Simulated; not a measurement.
# SiNi: symmetry broken, then relaxed, part 2 of 3

The task, for SiNi: break the symmetry and see whether a relaxation comes back and disturb the structure and relax it again.

DFT PBEsol, scalar-relativistic, plane waves, PAW. Earlier steps stand in the parts before.

### 5 Relaxation of the disturbed structure

Input file input.yaml:

```yaml
crystal:
  lattice:
    - [4.4679769699, 0.0, 0.0]
    - [0.0, 4.4679769699, 0.0]
    - [0.0, 0.0, 4.4679769699]
  atoms:
    - { symbol: Si, position: [0.8514107918, 0.7007342014, 0.8674197666] }
    - { symbol: Si, position: [0.6176318089, 0.1094775706, 0.3913438849] }
    - { symbol: Si, position: [0.4598263298, 0.6660151628, 0.1899952901] }
    - { symbol: Si, position: [0.0955004266, 0.3775734667, 0.7090852729] }
    - { symbol: Ni, position: [0.1435825226, 0.1941034225, 0.0203204108] }
    - { symbol: Ni, position: [0.3272211153, 0.885043164, 0.5345650084] }
    - { symbol: Ni, position: [0.6164657002, 0.3815620948, 0.8857131439] }
    - { symbol: Ni, position: [0.8883613048, 0.6854909171, 0.4015572223] }
basis:
  ecutwfc: 420
kpoints:
  mp_grid: { grid: [8, 8, 8] }
hamiltonian:
  xc: pbesol
scf:
  occupations: { method: gaussian, width: 0.15 }
output:
  forces: true
  stress: true
  eigenvalues: true
relax:
  adjacent_minimum: "off"
  f_tol: 0.01
  max_steps: 80
  cell: { stress_tol: 0.1 }
```

The run is started by

```console
$ dft run input.yaml --threads 2 --pin off --max-ram 5120MiB --backend cpu --events-out ev --progress --plain --runs-dir out
```

Output:

```text
Warning: RAYON_NUM_THREADS=2 ignored (pool sized by the plan → 2); use --threads N
Engine: dft, aarch64-unknown-linux-gnu
Pseudopotentials: kind: paw
Pseudopotential: Si, paw, valence charge 4, recommended cutoff 420 eV (normal), Si.paw
Pseudopotential: Ni, paw, valence charge 18, recommended cutoff 420 eV (normal), Ni.paw
Functional definition: PBEsol
  exchange = pbesol_x
  correlation = pbesol_c
Crystal: 8 atoms, lattice volume = 89.193 Å³
Basis set: ecut = 420 eV, 1743 PW (Γ), exchange–correlation on 60×60×60 points (8 copies of the dense FFT grid, shifted against one another)
Bands: 53, of which v1, the nominal top of the filled ones, is band 44 counted from 1 (43 counted from 0)
Symmetry: 1 space group operations
Space group: P1 (ITA 1), of the structure as read, at distance tolerance 4.5e-5 Å
k-points: 260 of 512 (time reversal used)
Non-local potential: Si, projectors of the file, l = 0: 2, l = 1: 2, l = 2: 2
Non-local potential: Ni, projectors of the file, l = 0: 3, l = 1: 2, l = 2: 3, l = 3: 1
PAW form: soft (Blöchl's): semilocal exchange-correlation on the pseudo side does not see the compensation charge
PAW frozen core: Si, regenerated for the run's functional, and the local potential with it (the file was generated under x = pbe(κ = 0.804, μ = 0.2195149727645171), c = pbe(β = 0.06672455060314922))
PAW frozen core: Ni, regenerated for the run's functional, and the local potential with it (the file was generated under x = pbe(κ = 0.804, μ = 0.2195149727645171), c = pbe(β = 0.06672455060314922))
PAW one-centre angular grid: Si, 110 points (default); XC on 64 Gauss nodes
PAW one-centre angular grid: Ni, 590 points (default); XC on 64 Gauss nodes
Initial density: superposition of atomic densities (neutral atoms: chi_scale 0, normalization atom), corrected by the library's trained network
Initial wavefunctions: pseudopotential atomic-orbital guess
Functional: x = pbesol(κ = 0.804, μ = 0.12345679012345678), c = pbesol(β = 0.046)
SCF iter   1: F=—  HF=-25696.560179 eV  |F-HF|=—  |Δ(HF+E_count)|=         —  Δρ=2.26e-2  dr2=3.15e-1  ethr=1.77e-3  ⟨swp⟩=6.9  Hψ=55346  notcnv=0
preconditioner: auto → Kerker (q_TF=auto, 2.722 Å⁻¹)  [metal: Δε(μ)=0.003 eV  Ē_g=7.675 eV  σ=0.150 eV  W_gap=0.01  n_scr=26 (ndim 8)  ℏωp=29.4 eV  f_vac=0.000  D(μ)=2.29/eV (n_scr^D=18)]
SCF iter   2: F=—  HF=-25696.521257 eV  |F-HF|=—  |Δ(HF+E_count)|=   3.89e-2  Δρ=6.73e-3  dr2=3.77e-2  ethr=3.58e-4  ⟨swp⟩=2.0  Hψ=17308  notcnv=0  defer=321
SCF iter   3: F=—  HF=-25696.515005 eV  |F-HF|=—  |Δ(HF+E_count)|=   6.25e-3  Δρ=2.22e-3  dr2=6.69e-3  ethr=4.29e-5  ⟨swp⟩=1.0  Hψ=13140  notcnv=0  defer=321
SCF iter   4: F=—  HF=-25696.514060 eV  |F-HF|=—  |Δ(HF+E_count)|=   9.45e-4  Δρ=6.86e-4  dr2=3.78e-4  ethr=7.60e-6  ⟨swp⟩=2.6  Hψ=24090  notcnv=0  defer=321
SCF iter   5: F=—  HF=-25696.513985 eV  |F-HF|=—  |Δ(HF+E_count)|=   7.50e-5  Δρ=4.15e-4  dr2=1.21e-4  ethr=4.29e-7  ⟨swp⟩=2.0  Hψ=21428  notcnv=0  defer=321
SCF iter   6: F=—  HF=-25696.513971 eV  |F-HF|=—  |Δ(HF+E_count)|=   1.44e-5  Δρ=1.00e-4  dr2=7.79e-6  ethr=1.37e-7  ⟨swp⟩=2.0  Hψ=17878  notcnv=0  defer=321
SCF iter   7: F=—  HF=-25696.514014 eV  |F-HF|=—  |Δ(HF+E_count)|=   4.34e-5  Δρ=3.66e-5  dr2=1.42e-6  ethr=8.86e-9  ⟨swp⟩=2.0  Hψ=19714  notcnv=0  defer=321
SCF iter   8: F=—  HF=-25696.514014 eV  |F-HF|=—  |Δ(HF+E_count)|=   2.57e-7  Δρ=2.16e-5  dr2=2.57e-7  ethr=1.61e-9  ⟨swp⟩=2.0  Hψ=18900  notcnv=0  defer=321
SCF iter   9: F=-25696.514014 eV  HF=-25696.514014 eV  |F-HF|=2.10e-8  |Δ(HF+E_count)|=   4.25e-8  Δρ=6.08e-6  dr2=2.53e-8  ethr=1.14e-10  ⟨swp⟩=9.7  Hψ=61117  notcnv=0
SCF 1 converged in 9 iterations: F = -25696.514014 eV  dr2 = 2.53e-8
relax step   1: F+E_penalty+E_count = -25696.51401397 eV  Δ(F+E_penalty+E_count) = +0.000e0 eV  max|allowed force component| = 1.787e1 eV/Å  Δτ_max = 0.0000 Å  P = +67.565 GPa  Ω = 89.193 Å³  (9 SCF iters, dr2 threshold 1.00e-7 eV, accepted)
Crystal: 8 atoms, lattice volume = 92.476 Å³
Basis set: ecut = 420 eV, 1815 PW (Γ), exchange–correlation on 60×60×60 points (8 copies of the dense FFT grid, shifted against one another)
Initial density: handed on by an earlier stage of this run
Initial wavefunctions: those handed on with the density
iter 1 solved again at ethr=1.58e-3 eV; its pass at ethr=3.10e-3 eV (dr2=1.39e0 eV) is discarded
SCF iter   1: F=—  HF=-25705.631310 eV  |F-HF|=—  |Δ(HF+E_count)|=         —  Δρ=3.27e-2  dr2=1.39e0  ethr=1.58e-3  ⟨swp⟩=1.0  Hψ=73726  notcnv=0
preconditioner: auto → Kerker (q_TF=auto, 2.706 Å⁻¹)  [metal: Δε(μ)=0.005 eV  Ē_g=7.189 eV  σ=0.150 eV  W_gap=0.02  n_scr=26 (ndim 8)  ℏωp=28.9 eV  f_vac=0.000  D(μ)=2.26/eV (n_scr^D=18)]
SCF iter   2: F=—  HF=-25705.351597 eV  |F-HF|=—  |Δ(HF+E_count)|=   2.80e-1  Δρ=1.93e-2  dr2=5.62e-1  ethr=1.58e-3  ⟨swp⟩=2.0  Hψ=15979  notcnv=0
SCF iter   3: F=—  HF=-25705.174165 eV  |F-HF|=—  |Δ(HF+E_count)|=   1.77e-1  Δρ=3.27e-3  dr2=8.21e-3  ethr=6.39e-4  ⟨swp⟩=2.5  Hψ=23774  notcnv=0
SCF iter   4: F=—  HF=-25705.172595 eV  |F-HF|=—  |Δ(HF+E_count)|=   1.57e-3  Δρ=1.61e-3  dr2=1.82e-3  ethr=9.33e-6  ⟨swp⟩=2.1  Hψ=25759  notcnv=0
SCF iter   5: F=—  HF=-25705.172324 eV  |F-HF|=—  |Δ(HF+E_count)|=   2.71e-4  Δρ=5.47e-4  dr2=2.77e-4  ethr=2.07e-6  ⟨swp⟩=2.0  Hψ=19028  notcnv=0
SCF iter   6: F=—  HF=-25705.172378 eV  |F-HF|=—  |Δ(HF+E_count)|=   5.41e-5  Δρ=1.55e-4  dr2=1.70e-5  ethr=3.15e-7  ⟨swp⟩=2.0  Hψ=19281  notcnv=0
SCF iter   7: F=—  HF=-25705.172374 eV  |F-HF|=—  |Δ(HF+E_count)|=   4.63e-6  Δρ=8.26e-5  dr2=4.45e-6  ethr=1.93e-8  ⟨swp⟩=2.0  Hψ=22303  notcnv=0
SCF iter   8: F=-25705.172372 eV  HF=-25705.172373 eV  |F-HF|=7.54e-7  |Δ(HF+E_count)|=   7.02e-7  Δρ=3.14e-5  dr2=6.13e-7  ethr=9.09e-10  ⟨swp⟩=7.8  Hψ=68316  notcnv=0
SCF 2 converged in 8 iterations: F = -25705.172372 eV  dr2 = 6.13e-7
relax step   2: F+E_penalty+E_count = -25705.17237209 eV  Δ(F+E_penalty+E_count) = -8.658e0 eV  max|allowed force component| = 6.546e0 eV/Å  Δτ_max = 0.1673 Å  P = +21.109 GPa  Ω = 92.476 Å³  energy of the carried Pulay correction = -1.806e-3 eV  (8 SCF iters, dr2 threshold 8.00e-7 eV, accepted)
Crystal: 8 atoms, lattice volume = 91.177 Å³
Basis set: ecut = 420 eV, 1797 PW (Γ), exchange–correlation on 60×60×60 points (8 copies of the dense FFT grid, shifted against one another)
iter 1 solved again at ethr=9.99e-4 eV; its pass at ethr=3.10e-3 eV (dr2=8.80e-1 eV) is discarded
SCF iter   1: F=—  HF=-25708.717460 eV  |F-HF|=—  |Δ(HF+E_count)|=         —  Δρ=2.85e-2  dr2=8.78e-1  ethr=9.99e-4  ⟨swp⟩=1.0  Hψ=76077  notcnv=0
preconditioner: auto → Kerker (q_TF=auto, 2.712 Å⁻¹)  [metal: Δε(μ)=0.009 eV  Ē_g=7.157 eV  σ=0.150 eV  W_gap=0.03  n_scr=28 (ndim 8)  ℏωp=29.1 eV  f_vac=0.000  D(μ)=2.24/eV (n_scr^D=18)]
SCF iter   2: F=—  HF=-25708.554695 eV  |F-HF|=—  |Δ(HF+E_count)|=   1.63e-1  Δρ=1.59e-2  dr2=3.25e-1  ethr=9.98e-4  ⟨swp⟩=2.0  Hψ=14949  notcnv=0
SCF iter   3: F=—  HF=-25708.452941 eV  |F-HF|=—  |Δ(HF+E_count)|=   1.02e-1  Δρ=3.25e-3  dr2=9.78e-3  ethr=3.69e-4  ⟨swp⟩=2.2  Hψ=23617  notcnv=0
SCF iter   4: F=—  HF=-25708.450913 eV  |F-HF|=—  |Δ(HF+E_count)|=   2.03e-3  Δρ=1.51e-3  dr2=1.42e-3  ethr=1.11e-5  ⟨swp⟩=2.0  Hψ=24171  notcnv=0
SCF iter   5: F=—  HF=-25708.450692 eV  |F-HF|=—  |Δ(HF+E_count)|=   2.21e-4  Δρ=2.89e-4  dr2=8.53e-5  ethr=1.62e-6  ⟨swp⟩=2.1  Hψ=24343  notcnv=0
SCF iter   6: F=—  HF=-25708.450764 eV  |F-HF|=—  |Δ(HF+E_count)|=   7.19e-5  Δρ=1.25e-4  dr2=1.83e-5  ethr=9.69e-8  ⟨swp⟩=2.6  Hψ=22731  notcnv=0
SCF iter   7: F=—  HF=-25708.450761 eV  |F-HF|=—  |Δ(HF+E_count)|=   3.21e-6  Δρ=5.07e-5  dr2=1.85e-6  ethr=2.08e-8  ⟨swp⟩=2.5  Hψ=22790  notcnv=0
SCF iter   8: F=-25708.450760 eV  HF=-25708.450760 eV  |F-HF|=2.51e-7  |Δ(HF+E_count)|=   3.00e-7  Δρ=2.04e-5  dr2=2.89e-7  ethr=9.09e-10  ⟨swp⟩=7.4  Hψ=71813  notcnv=0
SCF 3 converged in 8 iterations: F = -25708.450760 eV  dr2 = 2.89e-7
relax step   3: F+E_penalty+E_count = -25708.45076000 eV  Δ(F+E_penalty+E_count) = -3.278e0 eV  max|allowed force component| = 2.767e0 eV/Å  Δτ_max = 0.1958 Å  P = +5.323 GPa  Ω = 91.177 Å³  energy of the carried Pulay correction = -1.099e-3 eV  (8 SCF iters, dr2 threshold 8.00e-7 eV, accepted)
[... 13 lines left out ...]
relax step   4: F+E_penalty+E_count = -25709.53835140 eV  Δ(F+E_penalty+E_count) = -1.088e0 eV  max|allowed force component| = 1.203e0 eV/Å  Δτ_max = 0.2000 Å  P = +4.414 GPa  Ω = 88.493 Å³  energy of the carried Pulay correction = +3.938e-4 eV  (8 SCF iters, dr2 threshold 8.00e-7 eV, accepted)
[... 13 lines left out ...]
relax step   5: F+E_penalty+E_count = -25709.86778592 eV  Δ(F+E_penalty+E_count) = -3.294e-1 eV  max|allowed force component| = 3.938e-2 eV/Å  Δτ_max = 0.1692 Å  P = -0.722 GPa  Ω = 89.551 Å³  energy of the carried Pulay correction = -1.997e-4 eV  (8 SCF iters, dr2 threshold 8.00e-7 eV, accepted)
[... 11 lines left out ...]
relax step   6: F+E_penalty+E_count = -25709.87845319 eV  Δ(F+E_penalty+E_count) = -1.067e-2 eV  max|allowed force component| = 5.953e-3 eV/Å  Δτ_max = 0.0292 Å  P = +0.161 GPa  Ω = 89.146 Å³  energy of the carried Pulay correction = +2.684e-5 eV  (6 SCF iters, dr2 threshold 8.00e-7 eV, accepted)
[... 11 lines left out ...]
relax step   7: F+E_penalty+E_count = -25709.88007992 eV  Δ(F+E_penalty+E_count) = -1.627e-3 eV  max|allowed force component| = 2.182e-3 eV/Å  Δτ_max = 0.0160 Å  P = +0.009 GPa  Ω = 89.211 Å³  energy of the carried Pulay correction = -9.744e-6 eV  (6 SCF iters, dr2 threshold 8.00e-7 eV, accepted)
Initial wavefunctions: pseudopotential atomic-orbital guess (no wavefunctions were taken with the density)
iter 1 solved again at ethr=7.97e-7 eV; its pass at ethr=3.10e-3 eV (dr2=7.01e-4 eV) is discarded
SCF iter   1: F=—  HF=-25709.880164 eV  |F-HF|=—  |Δ(HF+E_count)|=         —  Δρ=4.68e-6  dr2=1.04e-8  ethr=7.97e-7  ⟨swp⟩=3.0  Hψ=82327  notcnv=0
eigensolver tolerance schedule: the retry pair's looser diagonalisation over-reported the residual by 67170.19 of it (diagonalisation noise at an unbounded share of the residual, at the tolerance the schedule requests for it); recorded, not acted on — ethr = c·dr2/N_el stays at c = 1.0e-1
preconditioner: auto → Kerker (q_TF=auto, 2.722 Å⁻¹)  [metal: Δε(μ)=0.104 eV  Ē_g=7.243 eV  σ=0.150 eV  W_gap=0.37  n_scr=26 (ndim 8)  ℏωp=29.4 eV  f_vac=0.000  D(μ)=2.54/eV (n_scr^D=18)]
SCF iter   2: F=—  HF=-25709.880083 eV  |F-HF|=—  |Δ(HF+E_count)|=   8.03e-5  Δρ=2.83e-6  dr2=4.75e-9  ethr=1.19e-11  ⟨swp⟩=3.9  Hψ=37452  notcnv=0
SCF iter   3: F=—  HF=-25709.880083 eV  |F-HF|=—  |Δ(HF+E_count)|=  6.73e-10  Δρ=1.05e-6  dr2=8.30e-10  ethr=5.40e-12  ⟨swp⟩=1.0  Hψ=13780  notcnv=0
iter 4 did not close the SCF: its close was put off for the readings that it lacked (scf_convergence_deferred on its scf_iter line)
SCF iter   4: F=-25709.880083 eV  HF=-25709.880083 eV  |F-HF|=3.64e-11  |Δ(HF+E_count)|=  2.22e-10  Δρ=4.64e-7  dr2=7.70e-11  ethr=1.00e-12  ⟨swp⟩=2.1  Hψ=20240  notcnv=0
iter 5 did not close the SCF: its close was put off for the readings that it lacked (scf_convergence_deferred on its scf_iter line)
SCF iter   5: F=-25709.880083 eV  HF=-25709.880083 eV  |F-HF|=1.09e-11  |Δ(HF+E_count)|=  3.64e-12  Δρ=2.68e-7  dr2=2.95e-11  ethr=1.00e-12  ⟨swp⟩=1.0  Hψ=13780  notcnv=0
iter 6 did not close the SCF: its close was put off for the readings that it lacked (scf_convergence_deferred on its scf_iter line)
SCF iter   6: F=-25709.880083 eV  HF=-25709.880083 eV  |F-HF|=3.64e-12  |Δ(HF+E_count)|=    0.00e0  Δρ=1.02e-7  dr2=3.89e-12  ethr=1.00e-12  ⟨swp⟩=1.0  Hψ=13780  notcnv=0
iter 7 did not close the SCF: its close was put off for the readings that it lacked (scf_convergence_deferred on its scf_iter line)
SCF iter   7: F=-25709.880083 eV  HF=-25709.880083 eV  |F-HF|=7.28e-12  |Δ(HF+E_count)|=  3.64e-12  Δρ=5.03e-8  dr2=1.05e-12  ethr=1.00e-12  ⟨swp⟩=1.0  Hψ=13780  notcnv=0
SCF iter   8: F=-25709.880083 eV  HF=-25709.880083 eV  |F-HF|=7.28e-12  |Δ(HF+E_count)|=    0.00e0  Δρ=1.69e-8  dr2=1.18e-13  ethr=1.00e-12  ⟨swp⟩=2.0  Hψ=36131  notcnv=0
SCF 8 converged in 8 iterations: F = -25709.880083 eV  dr2 = 1.18e-13
relax step   8: F+E_penalty+E_count = -25709.88008348 eV  Δ(F+E_penalty+E_count) = -3.568e-6 eV  max|allowed force component| = 2.146e-3 eV/Å  Δτ_max = 0.0000 Å  P = -0.029 GPa  Ω = 89.211 Å³  stress off target by 7.28e-2 GPa  SCF on the basis re-selected at this cell (its energy is not comparable with the rows above)  (8 SCF iters)
basis re-selected at this cell: Δ(F+E_penalty+E_count) = -3.568e-6 eV, ΔP = -0.038 GPa vs the last step (what re-selecting the basis moved, of the pressure what is left beyond the Pulay correction that the steps carried, after the strain that the cell walked since its last selection, with what the two solves' SCF thresholds leave and, on support functions, any second-order correction that the steps lacked; it is no measure of the basis error at this ecutwfc). This SCF's stress stands 7.28e-2 GPa from its target on what of the cell is left free (relax.cell.stress_tol is 1.00e-1 GPa) and its largest allowed force component is 2.15e-3 eV/Å (relax.f_tol is 1.00e-2 eV/Å): within both
SCF converged after 8 iterations
Free energy (F): -25709.880083 eV
Harris-Foulkes:  -25709.880083 eV  (|F-HF|=7.28e-12)
Internal energy: -25709.851453 eV  (E = F + TS)
E sigma→0 (E₀):  -25709.865768 eV
Entropy (-TS):   -0.028631 eV (-3.579 meV/atom)
Fermi energy:    16.847509 eV
--- Per-component energies (eV) ---
  E_band       = -1155.218811
  E_kinetic    = 1321.128245
  E_local      = -17194.056460  (includes V_loc(G=0)·N_el)
  E_nonlocal   = 2651.470219
  E_hartree    = 7412.574304
  E_xc         = -568.788288
  E_vxc        = -640.806468  (∫ρ·V_xc dr)
  E_paw        = -8382.804508  (= ΣΔE_a)
  E_vpaw       = -2118.105106  (= ΣTr[D̂ρ^β])
  E_aug_tail   = 0.002129  (compensation charges beyond the density's cutoff)
  E_ewald      = -10950.292490
  E_core_change = 0.915398  (= ΣΔE_core)
  E_smearing   = -0.028631  (= −TS)
  E_closure    = 0.000000  (closes the sum)
  Σ components = -25709.880083   (vs F -25709.880083, Δ=0.00e0)
--- Forces (eV/Å), atoms counted from 1 ---
  atom   1  Si    -0.00030974     0.00091225     0.00007528
  atom   2  Si     0.00023237    -0.00107623     0.00009300
  atom   3  Si    -0.00053322    -0.00083399    -0.00007342
  atom   4  Si    -0.00011600     0.00123519     0.00033573
  atom   5  Ni     0.00102546    -0.00214610     0.00131833
  atom   6  Ni    -0.00057645     0.00187438     0.00153396
  atom   7  Ni     0.00090179     0.00197334    -0.00156761
  atom   8  Ni    -0.00062422    -0.00193885    -0.00171528
  max |Σ_I F_I| component: 6.38e-9 eV/Å
--- Stress (GPa, compression-positive) ---
       -0.072817      -0.001504      -0.000074
       -0.001504      -0.003286      -0.000078
       -0.000074      -0.000078      -0.010229
  P = ⅓ Tr σ = -0.0288 GPa (-0.288 kbar)
--- Band table (eV; the first three rows and the last of 260) ---
  k-point 0: bands = ["-87.1109", "-87.1052", "-87.1052", "-87.1052", "-47.7746", "-47.7746", "-47.7745", "-47.7529", "-47.6372", "-47.6370", "-47.6368", "-47.6167", "-47.6162", "-47.6086", "-47.6085", "-47.6082", "2.3852", "7.8879", "7.8896", "7.8907", "10.3724", "10.3734", "10.3739", "12.0401", "12.0406", "12.0409", "12.6238", "12.6736", "12.6759", "12.9602", "12.9605", "12.9614", "13.3734", "13.3737", "13.3737", "14.4281", "14.4282", "14.4303", "14.5208", "14.5216", "15.1878", "15.1886", "15.1898", "17.8862", "17.8870", "17.8872", "18.2434", "18.2459", "18.8749", "18.8755", "18.8776", "20.2757", "21.3786"]
  k-point 1: bands = ["-87.1108", "-87.1059", "-87.1052", "-87.1048", "-47.7764", "-47.7749", "-47.7719", "-47.7535", "-47.6404", "-47.6377", "-47.6329", "-47.6161", "-47.6157", "-47.6094", "-47.6093", "-47.6077", "2.4994", "7.0893", "7.9653", "8.4348", "9.9755", "10.4393", "10.9645", "11.5093", "11.8303", "12.5161", "12.5413", "12.6879", "12.8164", "12.9035", "12.9673", "12.9765", "13.3012", "13.3497", "13.5379", "14.3167", "14.3212", "14.4957", "14.5314", "14.5961", "15.0354", "15.1473", "15.5131", "17.2906", "17.4502", "17.7155", "17.8774", "18.5620", "19.0851", "19.1241", "19.4080", "20.6038", "20.7422"]
  k-point 2: bands = ["-87.1103", "-87.1067", "-87.1050", "-87.1046", "-47.7774", "-47.7755", "-47.7687", "-47.7553", "-47.6426", "-47.6397", "-47.6282", "-47.6157", "-47.6137", "-47.6111", "-47.6106", "-47.6076", "2.8391", "6.0884", "8.1857", "8.8564", "9.8508", "10.5831", "10.9519", "11.4583", "11.5805", "12.2594", "12.7052", "12.7358", "12.9108", "12.9632", "13.0150", "13.0518", "13.2855", "13.3426", "13.6388", "14.0805", "14.2636", "14.4289", "14.5614", "14.6443", "14.9713", "15.0317", "16.0425", "16.9100", "16.9337", "17.0972", "17.6442", "18.9197", "19.3629", "19.4010", "20.0788", "20.8365", "21.3056"]
  k-point 259: bands = ["-87.1066", "-87.1066", "-87.1066", "-87.1066", "-47.7696", "-47.7696", "-47.7696", "-47.7696", "-47.6348", "-47.6348", "-47.6348", "-47.6348", "-47.6073", "-47.6073", "-47.6073", "-47.6073", "6.6204", "6.6208", "6.6208", "6.6209", "8.9366", "8.9367", "8.9367", "8.9367", "12.6466", "12.6466", "12.6467", "12.6467", "12.8752", "12.8753", "12.8753", "12.8754", "14.1093", "14.1093", "14.1093", "14.1093", "14.1104", "14.1104", "14.1104", "14.1105", "15.0206", "15.0207", "15.0207", "15.0208", "21.1165", "21.1166", "21.1167", "21.1168", "21.4210", "21.4212", "21.4212", "21.4213", "23.3615"]
--- Relaxed structure (7 steps of the walk, 7 accepted, 1 SCFs on fresh bases) ---
  F+E_penalty+E_count = -25709.88008348 eV   max|allowed force component| = 2.146e-3 eV/Å   (the final SCF, on the basis selected at the relaxed cell)
  cell:  # Å, volume = 89.2108 Å³
    - [4.469334545351432, 4.751553666822961e-5, 4.846390922653163e-6]
    - [4.751553666822961e-5, 4.467341332361547, 2.1584678536888625e-5]
    - [4.846390922653163e-6, 2.1584678536888625e-5, 4.468126508442897]
  atoms:
    - { symbol: Si, position: [0.8464998487255675, 0.8464052793595958, 0.8464579749303474] }
    - { symbol: Si, position: [0.6534995986981772, 0.1535989692083378, 0.3464543334718375] }
    - { symbol: Si, position: [0.34650008290704293, 0.6535939460360813, 0.15354657688987056] }
    - { symbol: Si, position: [0.153514776189126, 0.3463970992364904, 0.653533582298427] }
    - { symbol: Ni, position: [0.14897546448325846, 0.14914863147307325, 0.14903475818469722] }
    - { symbol: Ni, position: [0.35101341512241596, 0.8508539983565149, 0.649034156123841] }
    - { symbol: Ni, position: [0.6489854529505028, 0.3508586556314159, 0.8509638563034301] }
    - { symbol: Ni, position: [0.8510113609239096, 0.6491434205984914, 0.3509747616975503] }
```

Wall time 9.9 min (2 threads of Arm Neoverse V2, shared host); peak memory 0.99 GiB.

The steps of the relaxation:

| step | E - E(step 1) (eV/cell) | largest force component (eV/Å) | pressure (GPa) | volume (Å³) |
| --- | --- | --- | --- | --- |
| 1 | 0.0000 | 17.8722 | 67.56 | 89.19 |
| 2 | -8.6584 | 6.5458 | 21.11 | 92.48 |
| 3 | -11.9367 | 2.7667 | 5.32 | 91.18 |
| 4 | -13.0243 | 1.2028 | 4.41 | 88.49 |
| 5 | -13.3538 | 0.0394 | -0.72 | 89.55 |
| 6 | -13.3644 | 0.0060 | 0.16 | 89.15 |
| 7 | -13.3661 | 0.0022 | 0.01 | 89.21 |
| 8 | -13.3661 | 0.0021 | -0.03 | 89.21 |

Step 1 is the start. Step 8 repeats the geometry before it on a plane-wave basis chosen anew for that cell, so its energy need not be comparable with the rows above.

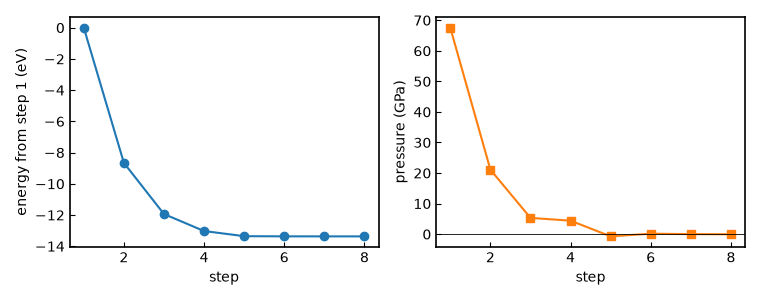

Energy and pressure along the relaxation.

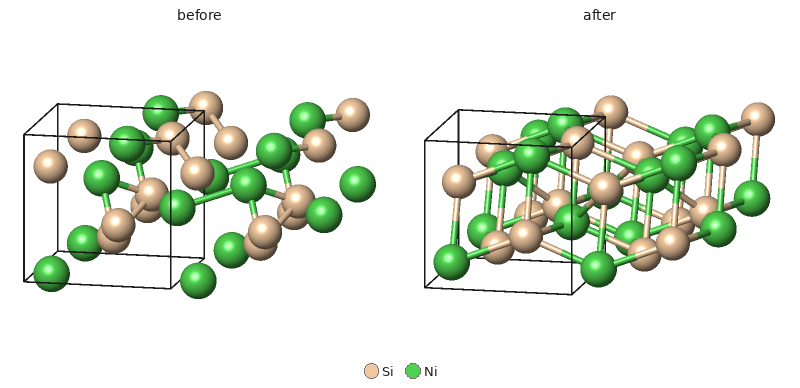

Before and after, at one scale.

|  | before | after | change |
| --- | --- | --- | --- |
| a (Å) | 4.468 | 4.469 | 0.0 % |
| b (Å) | 4.468 | 4.467 | 0.0 % |
| c (Å) | 4.468 | 4.468 | 0.0 % |
| volume (Å³/atom) | 11.15 | 11.15 | 0.0 % |
| shortest distance (Å) | 1.628 | 2.342 | +43.8 % |
| space group (0.01 Å) | P1 | P2_13 | changed |

[end of part 2 of 3]
